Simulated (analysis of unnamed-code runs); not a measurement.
# Charge states of O_i in Al₂O₃

An O interstitial, placed in a void with 8 neighbours (O_i) in Al₂O₃ (R3̄c), in a supercell of 80 atoms. The total energies were computed with PBEsol in Quantum ESPRESSO. Formation energies are given under Al-rich conditions. The solid line is the lowest formation energy, dotted lines continue each charge state, and the slope is the charge.

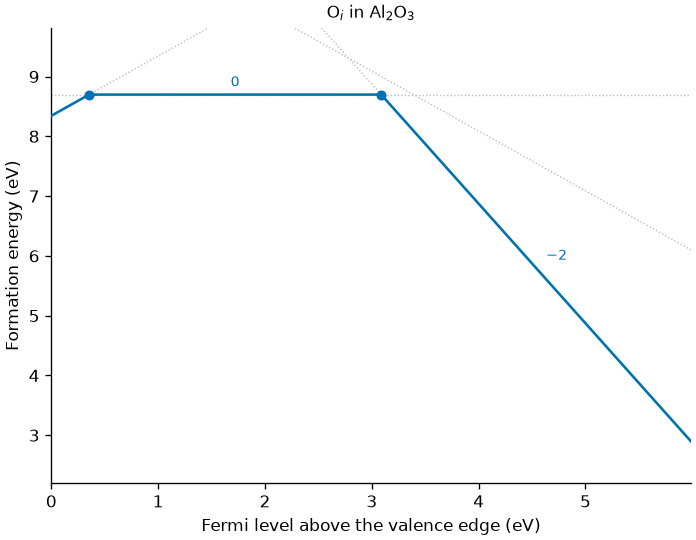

As the Fermi level rises through the gap, the lowest state goes +1 → 0 → −2. The transition levels are ε(+1/0) = 0.35 eV and ε(0/−2) = 3.09 eV, counted from the valence edge. −1 is never the lowest state: the defect goes from 0 straight to −2, which is called negative-U behaviour.

Charge states from +1 to −2 were run. Only this site was run; in some charge states another one may be lower. Charged states carry corrections for the periodic images and the potential's zero, of up to 0.43 eV. PBEsol gives a gap of 5.99 eV, probably less than the measured one, and it can misplace deep levels by an eV or more. Each limit is set by that element alone; where another compound of these elements is stable, the true range is narrower.

Wall times in the study that this comes from, which may hold more runs than are used here (Quantum ESPRESSO's pw.x and pp.x, relaxation of atoms and post-processing, Al32O49, 81 atoms), all on 4 MPI ranks of Arm Neoverse V2, shared host:

| level | charge | cutoff | wall time |
| --- | --- | --- | --- |
| PBEsol | -2 | 367.4 eV | 30 min |
| PBEsol | 0 | 367.4 eV | 13 min |
| PBEsol, spin-polarised | -1 | 367.4 eV | 17 min |
| PBEsol, spin-polarised | +1 | 367.4 eV | 16 min |
| PBEsol | -2 | 544.2 eV | 2.8 min |
| PBEsol | 0 | 544.2 eV | 3 min |
| PBEsol, spin-polarised | -1 | 544.2 eV | 9.3 min |
| PBEsol, spin-polarised | +1 | 544.2 eV | 8.6 min |
